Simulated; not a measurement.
System: rocksalt NaCl, space group Fm-3m (No. 225), 2 atoms in the primitive cell, in a cell relaxed beforehand; cubic a = 5.608 Å. Here the cell is stretched along z by ±0.5 %, with x and y held, and the atoms are carried along without relaxing. r2SCAN, all-electron LAPW, no spin polarisation, no spin-orbit coupling, 8×8×8 k mesh.

Unstrained, the conduction levels that are followed lie 5.97 eV (Γ), 7.95 eV (L) and 8.42 eV (X) above the valence top at Γ.

How will the band edges respond?

For each 1 % of strain: −43 meV at Γ, −18 meV at L, −24 meV at X [001] and −30 meV at X [100]/[010]. For the X levels E[001] − E[100] = Ξu (εzz − εxx), and the splitting is +7 meV for 1 %, so Ξu = 0.7 eV. The threefold valence top splits at 7 meV for each 1 % of strain; under tension the single level lies above the pair. With E(single) − E(pair) = 3b (εzz − εxx), b = +0.24 eV.

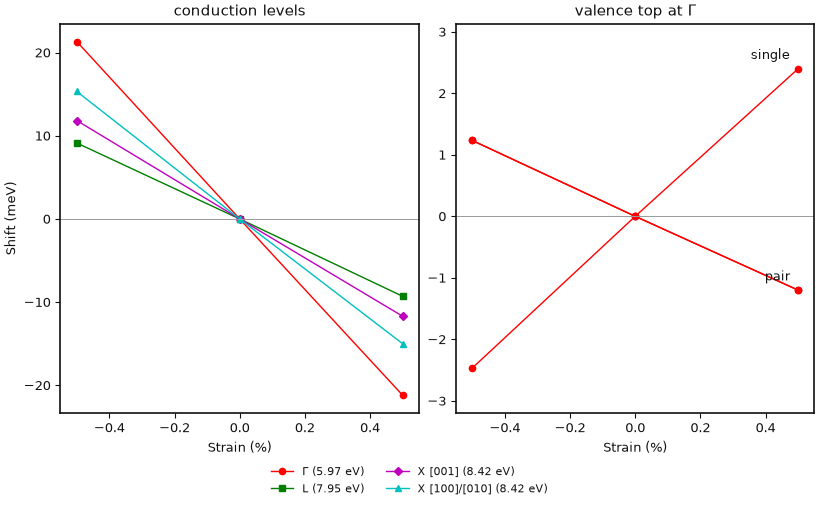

Shifts of the lowest conduction level at the points named, against the centre of the valence top at Γ (unstrained energies in the legend), and the splitting of that top about its centre. Directions are on the cubic axes.

LDA, GGA and most meta-GGA functionals understate gaps. Spin-orbit coupling, left out here, splits this threefold top even without strain.

Cost: 3 timed runs behind this (inputs of 2 atoms) needed 2.6 to 3.9 s of wall time each, on one thread of AMD EPYC 9R45 (Zen 5). Launch command: `dft run input.yaml --threads 1 --pin off --max-ram 3072MiB --backend cpu --events-out ev --progress --plain --runs-dir out`. The hosts were shared with other jobs. The program was a development build.
